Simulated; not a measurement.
# Ca4AlO: a trial structure relaxed, part 3 of 4

Aim: relax a trial structure of Ca4AlO and see where it ends.

DFT PBE, scalar-relativistic, plane waves, PAW.

## Step 6: Full relaxation

The end of the coarse run is made exact in the group found at a tolerance of 0.06 Å and reduced to its primitive cell.

File input.yaml:

```yaml
crystal:
  lattice:
    - [4.4900694963, 0.0, 0.0]
    - [0.0, 4.4900694963, 0.0]
    - [0.0, 0.0, 8.9740699861]
  atoms:
    - { symbol: Ca, position: [0.0, 0.0, 0.6781198325] }
    - { symbol: Ca, position: [0.0, 0.0, 0.3218801675] }
    - { symbol: Ca, position: [0.5, 0.0, 0.0] }
    - { symbol: Ca, position: [0.0, 0.5, 0.0] }
    - { symbol: Al, position: [0.5, 0.5, 0.5] }
    - { symbol: O, position: [0.0, 0.0, 0.0] }
basis:
  ecutwfc: 420
kpoints:
  mp_grid: { grid: [8, 8, 4] }
hamiltonian:
  xc: pbe
scf:
  occupations: { method: gaussian, width: 0.1 }
output:
  forces: true
  stress: true
  eigenvalues: true
  write_density: true
  write_potential: true
  elf: true
  volumetric_format: npy
relax:
  adjacent_minimum: "off"
  f_tol: 0.01
  max_steps: 80
  cell: { stress_tol: 0.05 }
```

The run is started by

```console
$ dft run input.yaml --threads 1 --pin off --max-ram 2560MiB --backend cpu --events-out ev --progress --plain --runs-dir out
```

The log of the run:

```text
Warning: RAYON_NUM_THREADS=1 ignored (pool sized by the plan → 1); use --threads N
[... 10 set-up lines as earlier in the session ...]
Crystal: 6 atoms, lattice volume = 180.924 Å³
Basis set: ecut = 420 eV, 3589 PW (Γ), exchange–correlation on 64×64×120 points (8 copies of the dense FFT grid, shifted against one another)
Bands: 31, of which v1, the nominal top of the filled ones, is band 25 counted from 1 (24 counted from 0)
[... 1 set-up line as earlier in the session ...]
Space group: P4/mmm (ITA 123), of the structure as read, at distance tolerance 5.7e-5 Å
k-points: 45 of 256
[... 10 set-up lines as earlier in the session ...]
SCF iter   1: F=—  HF=-8373.856997 eV  |F-HF|=—  |Δ(HF+E_count)|=         —  Δρ=3.05e-3  dr2=3.32e-2  ethr=1.77e-3  ⟨swp⟩=9.2  Hψ=7233  notcnv=0
preconditioner: auto → Kerker (q_TF=auto, 2.195 Å⁻¹)  [metal: Δε(μ)=0.032 eV  Ē_g=4.124 eV  σ=0.100 eV  W_gap=0.18  n_scr=38 (ndim 8)  ℏωp=10.7 eV  f_vac=0.000  D(μ)=4.10/eV (n_scr^D=28)]
SCF iter   2: F=—  HF=-8373.854038 eV  |F-HF|=—  |Δ(HF+E_count)|=   2.96e-3  Δρ=1.72e-3  dr2=1.39e-2  ethr=6.77e-5  ⟨swp⟩=2.0  Hψ=1925  notcnv=0
SCF iter   3: F=—  HF=-8373.852562 eV  |F-HF|=—  |Δ(HF+E_count)|=   1.48e-3  Δρ=1.22e-3  dr2=3.82e-3  ethr=2.84e-5  ⟨swp⟩=2.0  Hψ=1671  notcnv=0
SCF iter   4: F=—  HF=-8373.851906 eV  |F-HF|=—  |Δ(HF+E_count)|=   6.57e-4  Δρ=3.12e-4  dr2=3.45e-4  ethr=7.80e-6  ⟨swp⟩=2.0  Hψ=1724  notcnv=0
SCF iter   5: F=—  HF=-8373.851868 eV  |F-HF|=—  |Δ(HF+E_count)|=   3.72e-5  Δρ=1.05e-4  dr2=6.81e-5  ethr=7.04e-7  ⟨swp⟩=2.0  Hψ=1580  notcnv=0
SCF iter   6: F=—  HF=-8373.851482 eV  |F-HF|=—  |Δ(HF+E_count)|=   3.87e-4  Δρ=3.56e-5  dr2=7.48e-6  ethr=1.39e-7  ⟨swp⟩=2.0  Hψ=1698  notcnv=0  defer=4
SCF iter   7: F=—  HF=-8373.851480 eV  |F-HF|=—  |Δ(HF+E_count)|=   1.62e-6  Δρ=1.43e-5  dr2=8.27e-7  ethr=1.53e-8  ⟨swp⟩=2.0  Hψ=1655  notcnv=0  defer=4
SCF iter   8: F=-8373.851480 eV  HF=-8373.851480 eV  |F-HF|=1.79e-8  |Δ(HF+E_count)|=   7.76e-8  Δρ=3.19e-6  dr2=4.15e-8  ethr=2.04e-10  ⟨swp⟩=11.7  Hψ=10015  notcnv=0
SCF 1 converged in 8 iterations: F = -8373.851480 eV  dr2 = 4.15e-8
relax step   1: F+E_penalty+E_count = -8373.85147996 eV  Δ(F+E_penalty+E_count) = +0.000e0 eV  max|allowed force component| = 1.205e-1 eV/Å  Δτ_max = 0.0000 Å  P = -0.075 GPa  Ω = 180.924 Å³  (8 SCF iters, dr2 threshold 1.00e-7 eV, accepted)
Crystal: 6 atoms, lattice volume = 181.052 Å³
Basis set: ecut = 420 eV, 3567 PW (Γ), exchange–correlation on 64×64×120 points (8 copies of the dense FFT grid, shifted against one another)
[... 2 set-up lines as earlier in the session ...]
iter 1 solved again at ethr=5.15e-5 eV; its pass at ethr=3.10e-3 eV (dr2=2.52e-2 eV) is discarded
SCF iter   1: F=—  HF=-8373.866587 eV  |F-HF|=—  |Δ(HF+E_count)|=         —  Δρ=1.38e-3  dr2=2.38e-2  ethr=5.15e-5  ⟨swp⟩=1.6  Hψ=7683  notcnv=0
preconditioner: auto → Kerker (q_TF=auto, 2.194 Å⁻¹)  [metal: Δε(μ)=0.011 eV  Ē_g=4.199 eV  σ=0.100 eV  W_gap=0.06  n_scr=38 (ndim 8)  ℏωp=10.7 eV  f_vac=0.000  D(μ)=3.92/eV (n_scr^D=24)]
SCF iter   2: F=—  HF=-8373.864666 eV  |F-HF|=—  |Δ(HF+E_count)|=   1.92e-3  Δρ=6.96e-4  dr2=7.54e-3  ethr=4.87e-5  ⟨swp⟩=1.0  Hψ=1395  notcnv=0
SCF iter   3: F=—  HF=-8373.863936 eV  |F-HF|=—  |Δ(HF+E_count)|=   7.30e-4  Δρ=7.32e-4  dr2=1.47e-3  ethr=1.54e-5  ⟨swp⟩=2.0  Hψ=1596  notcnv=0
SCF iter   4: F=—  HF=-8373.863673 eV  |F-HF|=—  |Δ(HF+E_count)|=   2.63e-4  Δρ=1.14e-4  dr2=8.64e-5  ethr=3.00e-6  ⟨swp⟩=2.0  Hψ=1696  notcnv=0
SCF iter   5: F=—  HF=-8373.863257 eV  |F-HF|=—  |Δ(HF+E_count)|=   4.16e-4  Δρ=6.17e-5  dr2=9.68e-6  ethr=1.76e-7  ⟨swp⟩=2.1  Hψ=1823  notcnv=0
SCF iter   6: F=—  HF=-8373.863255 eV  |F-HF|=—  |Δ(HF+E_count)|=   1.41e-6  Δρ=1.77e-5  dr2=1.24e-6  ethr=1.98e-8  ⟨swp⟩=2.0  Hψ=2112  notcnv=0
SCF iter   7: F=-8373.863255 eV  HF=-8373.863255 eV  |F-HF|=1.02e-7  |Δ(HF+E_count)|=   2.27e-7  Δρ=6.78e-6  dr2=1.72e-7  ethr=1.22e-9  ⟨swp⟩=10.4  Hψ=9618  notcnv=0
SCF 2 converged in 7 iterations: F = -8373.863255 eV  dr2 = 1.72e-7
relax step   2: F+E_penalty+E_count = -8373.86325480 eV  Δ(F+E_penalty+E_count) = -1.177e-2 eV  max|allowed force component| = 3.526e-2 eV/Å  Δτ_max = 0.0209 Å  P = +0.142 GPa  Ω = 181.052 Å³  energy of the carried Pulay correction = -5.899e-5 eV  (7 SCF iters, dr2 threshold 6.00e-7 eV, accepted)
Crystal: 6 atoms, lattice volume = 182.347 Å³
Basis set: ecut = 420 eV, 3583 PW (Γ), exchange–correlation on 64×64×120 points (8 copies of the dense FFT grid, shifted against one another)
iter 1 solved again at ethr=2.31e-6 eV; its pass at ethr=3.10e-3 eV (dr2=1.13e-3 eV) is discarded
SCF iter   1: F=—  HF=-8373.867001 eV  |F-HF|=—  |Δ(HF+E_count)|=         —  Δρ=6.78e-4  dr2=1.14e-3  ethr=2.31e-6  ⟨swp⟩=2.5  Hψ=8436  notcnv=0
preconditioner: auto → Kerker (q_TF=auto, 2.192 Å⁻¹)  [metal: Δε(μ)=0.025 eV  Ē_g=4.172 eV  σ=0.100 eV  W_gap=0.14  n_scr=38 (ndim 8)  ℏωp=10.7 eV  f_vac=0.000  D(μ)=3.79/eV (n_scr^D=16)]
SCF iter   2: F=—  HF=-8373.866831 eV  |F-HF|=—  |Δ(HF+E_count)|=   1.71e-4  Δρ=3.30e-4  dr2=1.96e-4  ethr=2.31e-6  ⟨swp⟩=2.0  Hψ=1662  notcnv=0
SCF iter   3: F=—  HF=-8373.866469 eV  |F-HF|=—  |Δ(HF+E_count)|=   3.61e-4  Δρ=1.59e-4  dr2=9.50e-5  ethr=4.00e-7  ⟨swp⟩=2.0  Hψ=1633  notcnv=0
SCF iter   4: F=—  HF=-8373.866462 eV  |F-HF|=—  |Δ(HF+E_count)|=   7.04e-6  Δρ=3.81e-5  dr2=9.69e-6  ethr=1.94e-7  ⟨swp⟩=2.0  Hψ=1733  notcnv=0
SCF iter   5: F=—  HF=-8373.866461 eV  |F-HF|=—  |Δ(HF+E_count)|=   1.47e-6  Δρ=1.16e-5  dr2=5.66e-7  ethr=1.98e-8  ⟨swp⟩=2.0  Hψ=1617  notcnv=0
SCF iter   6: F=-8373.866461 eV  HF=-8373.866461 eV  |F-HF|=2.49e-8  |Δ(HF+E_count)|=   9.96e-8  Δρ=3.62e-6  dr2=5.93e-8  ethr=9.31e-10  ⟨swp⟩=9.9  Hψ=8805  notcnv=0
SCF 3 converged in 6 iterations: F = -8373.866461 eV  dr2 = 5.93e-8
relax step   3: F+E_penalty+E_count = -8373.86646086 eV  Δ(F+E_penalty+E_count) = -3.206e-3 eV  max|allowed force component| = 4.103e-2 eV/Å  Δτ_max = 0.0051 Å  P = +0.087 GPa  Ω = 182.347 Å³  energy of the carried Pulay correction = -6.497e-4 eV  (6 SCF iters, dr2 threshold 4.56e-7 eV, accepted)
Crystal: 6 atoms, lattice volume = 183.667 Å³
Basis set: ecut = 420 eV, 3599 PW (Γ), exchange–correlation on 64×64×120 points (8 copies of the dense FFT grid, shifted against one another)
iter 1 solved again at ethr=3.94e-6 eV; its pass at ethr=3.10e-3 eV (dr2=1.93e-3 eV) is discarded
SCF iter   1: F=—  HF=-8373.868030 eV  |F-HF|=—  |Δ(HF+E_count)|=         —  Δρ=7.02e-4  dr2=2.32e-3  ethr=3.94e-6  ⟨swp⟩=2.4  Hψ=8225  notcnv=0
preconditioner: auto → Kerker (q_TF=auto, 2.189 Å⁻¹)  [metal: Δε(μ)=0.019 eV  Ē_g=4.154 eV  σ=0.100 eV  W_gap=0.11  n_scr=38 (ndim 8)  ℏωp=10.6 eV  f_vac=0.000  D(μ)=3.73/eV (n_scr^D=16)]
SCF iter   2: F=—  HF=-8373.867736 eV  |F-HF|=—  |Δ(HF+E_count)|=   2.95e-4  Δρ=3.74e-4  dr2=5.41e-4  ethr=3.94e-6  ⟨swp⟩=2.0  Hψ=1613  notcnv=0
SCF iter   3: F=—  HF=-8373.867677 eV  |F-HF|=—  |Δ(HF+E_count)|=   5.90e-5  Δρ=1.75e-4  dr2=1.35e-4  ethr=1.10e-6  ⟨swp⟩=2.0  Hψ=1625  notcnv=0
SCF iter   4: F=—  HF=-8373.867656 eV  |F-HF|=—  |Δ(HF+E_count)|=   2.02e-5  Δρ=4.43e-5  dr2=7.46e-6  ethr=2.75e-7  ⟨swp⟩=2.0  Hψ=1724  notcnv=0
SCF iter   5: F=—  HF=-8373.867352 eV  |F-HF|=—  |Δ(HF+E_count)|=   3.05e-4  Δρ=1.27e-5  dr2=7.98e-7  ethr=1.52e-8  ⟨swp⟩=2.0  Hψ=2413  notcnv=0
SCF iter   6: F=-8373.867351 eV  HF=-8373.867351 eV  |F-HF|=5.01e-8  |Δ(HF+E_count)|=   1.16e-7  Δρ=4.88e-6  dr2=7.83e-8  ethr=2.15e-10  ⟨swp⟩=6.9  Hψ=8950  notcnv=0
SCF 4 converged in 6 iterations: F = -8373.867351 eV  dr2 = 7.83e-8
relax step   4: F+E_penalty+E_count = -8373.86735133 eV  Δ(F+E_penalty+E_count) = -8.905e-4 eV  max|allowed force component| = 1.310e-2 eV/Å  Δτ_max = 0.0114 Å  P = +0.002 GPa  Ω = 183.667 Å³  energy of the carried Pulay correction = -1.248e-3 eV  (6 SCF iters, dr2 threshold 1.05e-7 eV, accepted)
Crystal: 6 atoms, lattice volume = 183.778 Å³
iter 1 solved again at ethr=3.93e-7 eV; its pass at ethr=3.10e-3 eV (dr2=1.93e-4 eV) is discarded
SCF iter   1: F=—  HF=-8373.867675 eV  |F-HF|=—  |Δ(HF+E_count)|=         —  Δρ=1.30e-4  dr2=2.16e-4  ethr=3.93e-7  ⟨swp⟩=2.5  Hψ=7259  notcnv=0
preconditioner: auto → Kerker (q_TF=auto, 2.189 Å⁻¹)  [metal: Δε(μ)=0.022 eV  Ē_g=4.141 eV  σ=0.100 eV  W_gap=0.12  n_scr=38 (ndim 8)  ℏωp=10.6 eV  f_vac=0.000  D(μ)=3.74/eV (n_scr^D=16)]
SCF iter   2: F=—  HF=-8373.867656 eV  |F-HF|=—  |Δ(HF+E_count)|=   1.87e-5  Δρ=7.49e-5  dr2=6.29e-5  ethr=3.93e-7  ⟨swp⟩=1.8  Hψ=1429  notcnv=0
SCF iter   3: F=—  HF=-8373.867345 eV  |F-HF|=—  |Δ(HF+E_count)|=   3.11e-4  Δρ=7.83e-5  dr2=1.40e-5  ethr=1.28e-7  ⟨swp⟩=2.0  Hψ=1699  notcnv=0
SCF iter   4: F=—  HF=-8373.867344 eV  |F-HF|=—  |Δ(HF+E_count)|=   1.32e-6  Δρ=1.04e-5  dr2=6.03e-7  ethr=2.86e-8  ⟨swp⟩=2.0  Hψ=1655  notcnv=0
SCF iter   5: F=—  HF=-8373.867343 eV  |F-HF|=—  |Δ(HF+E_count)|=   4.33e-7  Δρ=3.98e-6  dr2=6.22e-8  ethr=1.23e-9  ⟨swp⟩=2.0  Hψ=2247  notcnv=0
SCF iter   6: F=-8373.867343 eV  HF=-8373.867343 eV  |F-HF|=8.75e-10  |Δ(HF+E_count)|=   5.17e-9  Δρ=9.24e-7  dr2=3.34e-9  ethr=2.19e-11  ⟨swp⟩=7.4  Hψ=7354  notcnv=0
SCF 5 converged in 6 iterations: F = -8373.867343 eV  dr2 = 3.34e-9
relax step   5: F+E_penalty+E_count = -8373.86734318 eV  Δ(F+E_penalty+E_count) = +8.151e-6 eV  max|allowed force component| = 2.738e-3 eV/Å  Δτ_max = 0.0027 Å  P = -0.005 GPa  Ω = 183.778 Å³  energy of the carried Pulay correction = -1.298e-3 eV  (6 SCF iters, dr2 threshold 1.07e-8 eV, accepted)
Basis set: ecut = 420 eV, 3599 PW (Γ), exchange–correlation on 60×60×128 points (8 copies of the dense FFT grid, shifted against one another)
Initial wavefunctions: pseudopotential atomic-orbital guess (no wavefunctions were taken with the density)
iter 1 solved again at ethr=7.31e-7 eV; its pass at ethr=3.10e-3 eV (dr2=3.58e-4 eV) is discarded
SCF iter   1: F=—  HF=-8373.868785 eV  |F-HF|=—  |Δ(HF+E_count)|=         —  Δρ=9.86e-5  dr2=2.02e-6  ethr=7.31e-7  ⟨swp⟩=3.4  Hψ=10722  notcnv=0
preconditioner: auto → Kerker (q_TF=auto, 2.189 Å⁻¹)  [metal: Δε(μ)=0.020 eV  Ē_g=4.140 eV  σ=0.100 eV  W_gap=0.11  n_scr=38 (ndim 8)  ℏωp=10.6 eV  f_vac=0.000  D(μ)=3.74/eV (n_scr^D=16)]
SCF iter   2: F=—  HF=-8373.869288 eV  |F-HF|=—  |Δ(HF+E_count)|=   5.02e-4  Δρ=5.13e-5  dr2=5.22e-7  ethr=4.13e-9  ⟨swp⟩=2.0  Hψ=2402  notcnv=0
SCF iter   3: F=—  HF=-8373.869296 eV  |F-HF|=—  |Δ(HF+E_count)|=   8.83e-6  Δρ=5.10e-6  dr2=7.56e-9  ethr=1.07e-9  ⟨swp⟩=2.0  Hψ=1917  notcnv=0
SCF iter   4: F=—  HF=-8373.869296 eV  |F-HF|=—  |Δ(HF+E_count)|=   7.29e-8  Δρ=1.26e-6  dr2=1.39e-9  ethr=1.54e-11  ⟨swp⟩=2.0  Hψ=2060  notcnv=0
SCF iter   5: F=—  HF=-8373.869296 eV  |F-HF|=—  |Δ(HF+E_count)|=   1.89e-9  Δρ=3.18e-7  dr2=2.02e-10  ethr=2.83e-12  ⟨swp⟩=2.1  Hψ=2062  notcnv=0
SCF iter   6: F=—  HF=-8373.869296 eV  |F-HF|=—  |Δ(HF+E_count)|=  1.82e-12  Δρ=2.71e-7  dr2=9.17e-11  ethr=1.00e-12  ⟨swp⟩=6.5  Hψ=6377  notcnv=0
SCF iter   7: F=-8373.869296 eV  HF=-8373.869296 eV  |F-HF|=1.82e-12  |Δ(HF+E_count)|=  7.28e-12  Δρ=5.38e-8  dr2=5.25e-12  ethr=1.00e-12  ⟨swp⟩=5.6  Hψ=5215  notcnv=0
SCF 6 converged in 7 iterations: F = -8373.869296 eV  dr2 = 5.25e-12
relax step   6: F+E_penalty+E_count = -8373.86929650 eV  Δ(F+E_penalty+E_count) = -1.953e-3 eV  max|allowed force component| = 2.730e-3 eV/Å  Δτ_max = 0.0000 Å  P = +0.011 GPa  Ω = 183.778 Å³  stress off target by 3.67e-2 GPa  SCF on the basis re-selected at this cell (its energy is not comparable with the rows above)  (7 SCF iters)
basis re-selected at this cell: Δ(F+E_penalty+E_count) = -1.953e-3 eV, ΔP = +0.016 GPa vs the last step (what re-selecting the basis moved, of the pressure what is left beyond the Pulay correction that the steps carried, after the strain that the cell walked since its last selection, with what the two solves' SCF thresholds leave and, on support functions, any second-order correction that the steps lacked; it is no measure of the basis error at this ecutwfc). The dense FFT grid was sized anew with the basis: this SCF ran on 30×30×64 points, the steps before it on 32×32×60, so part of this shift can come from that change (see relax.cell in the input reference). This SCF's stress stands 3.67e-2 GPa from its target on what of the cell is left free (relax.cell.stress_tol is 5.00e-2 GPa) and its largest allowed force component is 2.73e-3 eV/Å (relax.f_tol is 1.00e-2 eV/Å): within both
SCF converged after 7 iterations
Free energy (F): -8373.869296 eV
Harris-Foulkes:  -8373.869296 eV  (|F-HF|=1.82e-12)
Internal energy: -8373.850573 eV  (E = F + TS)
E sigma→0 (E₀):  -8373.859935 eV
Entropy (-TS):   -0.018724 eV (-3.121 meV/atom)
Fermi energy:    5.601724 eV
--- Per-component energies (eV) ---
  E_band       = -694.048813
  E_kinetic    = 1304.699151
  E_local      = -4734.013488  (includes V_loc(G=0)·N_el)
  E_nonlocal   = 313.829709
  E_hartree    = 1760.844158
  E_xc         = -658.855261
  E_vxc        = -803.028484  (∫ρ·V_xc dr)
  E_paw        = -4058.412092  (= ΣΔE_a)
  E_vpaw       = -297.226443  (= ΣTr[D̂ρ^β])
  E_aug_tail   = 0.002402  (compensation charges beyond the density's cutoff)
  E_ewald      = -2301.945152
  E_smearing   = -0.018724  (= −TS)
  E_closure    = 0.000000  (closes the sum)
  Σ components = -8373.869296   (vs F -8373.869296, Δ=0.00e0)
--- Forces (eV/Å), atoms counted from 1 ---
  atom   1  Ca    -0.00000000     0.00000000    -0.00273021
  atom   2  Ca    -0.00000000    -0.00000000     0.00273021
  atom   3  Ca     0.00000000    -0.00000000     0.00000000
  atom   4  Ca    -0.00000000    -0.00000000     0.00000000
  atom   5  Al     0.00000000     0.00000000     0.00000000
  atom   6  O      0.00000000     0.00000000     0.00000000
  max |Σ_I F_I| component: 5.42e-20 eV/Å
--- Stress (GPa, compression-positive) ---
       -0.001804       0.000000      -0.000000
        0.000000      -0.001804      -0.000000
       -0.000000      -0.000000       0.036746
  P = ⅓ Tr σ = 0.0110 GPa (0.110 kbar)
--- Band table (eV; the first three rows and the last of 45) ---
  k-point 0: bands = ["-36.6601", "-36.6414", "-35.9186", "-35.7745", "-17.8025", "-17.6299", "-17.6117", "-17.6117", "-17.5900", "-17.5900", "-17.2097", "-17.2097", "-17.0150", "-16.8817", "-16.6847", "-16.6847", "-13.5428", "0.1528", "0.7726", "1.6125", "1.6125", "3.2504", "3.6000", "5.8527", "6.2291", "6.5048", "6.5048", "6.5263", "6.7396", "6.7409", "6.7409"]
  k-point 1: bands = ["-36.6600", "-36.6415", "-35.9186", "-35.7745", "-17.8042", "-17.6272", "-17.6110", "-17.6110", "-17.5908", "-17.5908", "-17.2096", "-17.2096", "-17.0163", "-16.8817", "-16.6847", "-16.6847", "-13.5424", "0.1228", "0.8497", "1.6126", "1.6126", "2.7666", "4.2334", "5.8101", "6.3077", "6.4235", "6.4235", "6.5277", "6.7532", "6.8364", "6.8364"]
  k-point 2: bands = ["-36.6600", "-36.6415", "-35.9186", "-35.7745", "-17.8058", "-17.6245", "-17.6101", "-17.6101", "-17.5917", "-17.5917", "-17.2096", "-17.2096", "-17.0176", "-16.8817", "-16.6847", "-16.6847", "-13.5421", "0.0967", "0.9311", "1.6128", "1.6128", "2.5097", "4.7325", "5.6555", "6.3694", "6.3694", "6.4328", "6.5291", "6.8308", "6.8821", "6.9045"]
  k-point 44: bands = ["-36.6586", "-36.6401", "-35.8430", "-35.8430", "-17.9908", "-17.7948", "-17.6291", "-17.6291", "-17.6048", "-17.6048", "-17.5844", "-17.2996", "-16.9442", "-16.9442", "-16.6823", "-16.5125", "-12.1185", "-0.0836", "-0.0836", "0.3526", "1.8934", "4.2963", "4.2963", "5.0513", "5.8533", "5.8533", "5.9164", "6.0303", "6.7752", "6.7752", "7.2510"]
--- Relaxed structure (5 steps of the walk, 5 accepted, 1 SCFs on fresh bases) ---
  F+E_penalty+E_count = -8373.86929650 eV   max|allowed force component| = 2.730e-3 eV/Å   (the final SCF, on the basis selected at the relaxed cell)
  cell:  # Å, volume = 183.7775 Å³
    - [4.457052958000447, -3.6312707928661287e-34, 3.081802186050859e-34]
    - [-3.6312707928661287e-34, 4.457052958000447, 2.8667927312101016e-35]
    - [3.1035932196909563e-34, 5.729710559429457e-35, 9.251173654171236]
  atoms:
    - { symbol: Ca, position: [1.232722805545204e-34, 6.806766163990223e-36, 0.678300044059115] }
    - { symbol: Ca, position: [1.6884619800942112e-34, 7.476970832444648e-36, 0.32169995594088496] }
    - { symbol: Ca, position: [0.5, -9.948350547370331e-36, 6.443466114645614e-20] }
    - { symbol: Ca, position: [1.4132591881101142e-34, 0.5, 6.443466114645612e-20] }
    - { symbol: Al, position: [0.5, 0.5, 0.5] }
    - { symbol: O, position: [-7.251125821772765e-35, -5.508244618859782e-36, 6.443466114645612e-20] }
```

Wall time 3.4 min (1 thread of Intel Xeon at 2.50GHz (Skylake/Cascade Lake), shared host); peak memory 0.54 GiB.

Relaxation path:

| step | E - E(step 1) (eV/cell) | largest force component (eV/Å) | pressure (GPa) | volume (Å³) |
| --- | --- | --- | --- | --- |
| 1 | 0.0000 | 0.1205 | -0.07 | 180.92 |
| 2 | -0.0118 | 0.0353 | 0.14 | 181.05 |
| 3 | -0.0150 | 0.0410 | 0.09 | 182.35 |
| 4 | -0.0159 | 0.0131 | 0.00 | 183.67 |
| 5 | -0.0159 | 0.0027 | -0.01 | 183.78 |
| 6 | -0.0178 | 0.0027 | 0.01 | 183.78 |

Step 1 is the start. Step 6 repeats the geometry before it on a plane-wave basis chosen anew for that cell, so its energy need not be comparable with the rows above.

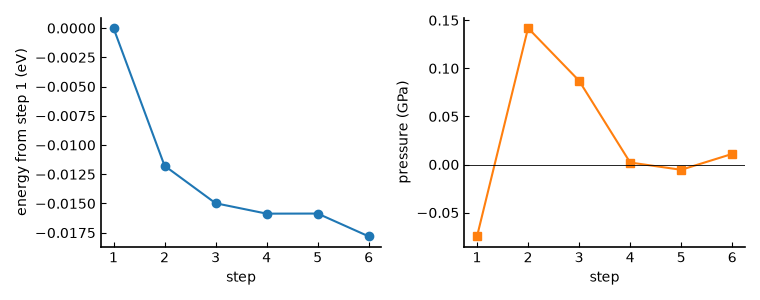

Energy and pressure along the relaxation.

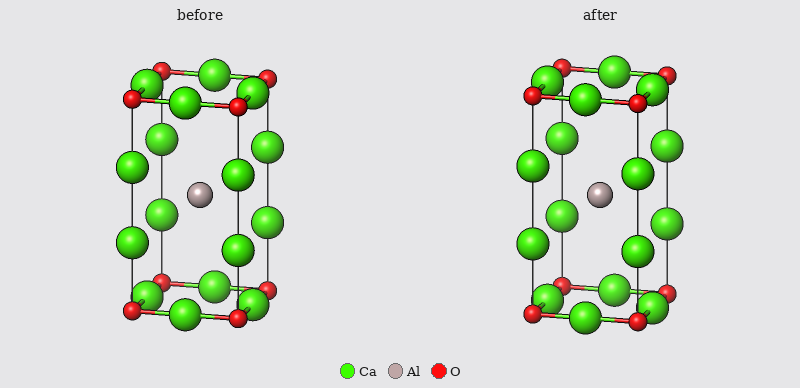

Before and after, at one scale.

|  | before | after | change |
| --- | --- | --- | --- |
| a (Å) | 4.490 | 4.457 | -0.7 % |
| b (Å) | 4.490 | 4.457 | -0.7 % |
| c (Å) | 8.974 | 9.251 | +3.1 % |
| volume (Å³/atom) | 30.15 | 30.63 | +1.6 % |
| shortest distance (Å) | 2.245 | 2.229 | -0.7 % |
| space group (0.01 Å) | P4/mmm | P4/mmm | same |

Forces and stress were held to the start's 16 operations: a distortion of lower symmetry was not tested.

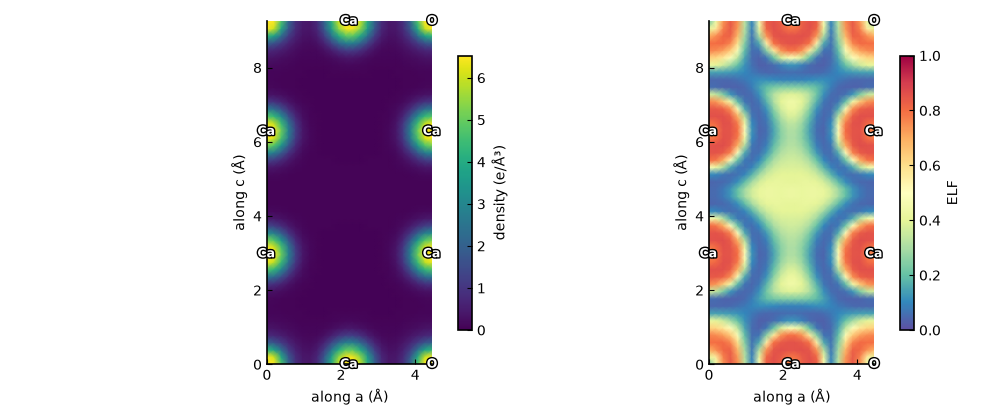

Density (left) and ELF (right) in a lattice plane of the grid's cell (edges 4.46 and 9.25 Å, at 0.000 of the third edge), which holds Ca and O. Only atoms in the plane are labelled; the density scale stops at 6.53 e/Å³. Both are smooth fields of the valence electrons: close to the nuclei they are not physical.

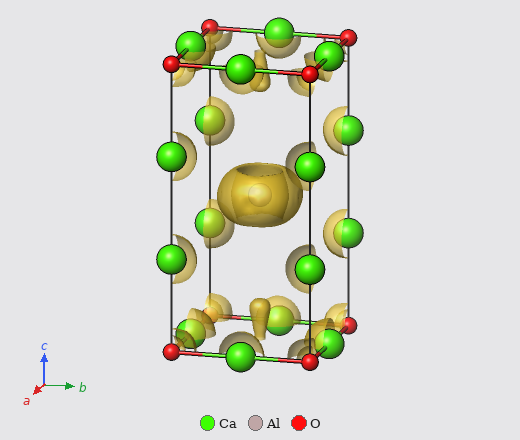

Surface of ELF = 0.78, drawn in one cell.

Maxima of ELF outside the ion cores: 0.84 beside Al, off the lines to its neighbours, 1.1 Å from Al; 0.84 in the shell around O, 0.6 Å from O; 0.82 between the atoms, 2.3 Å from Ca.

[end of part 3 of 4]
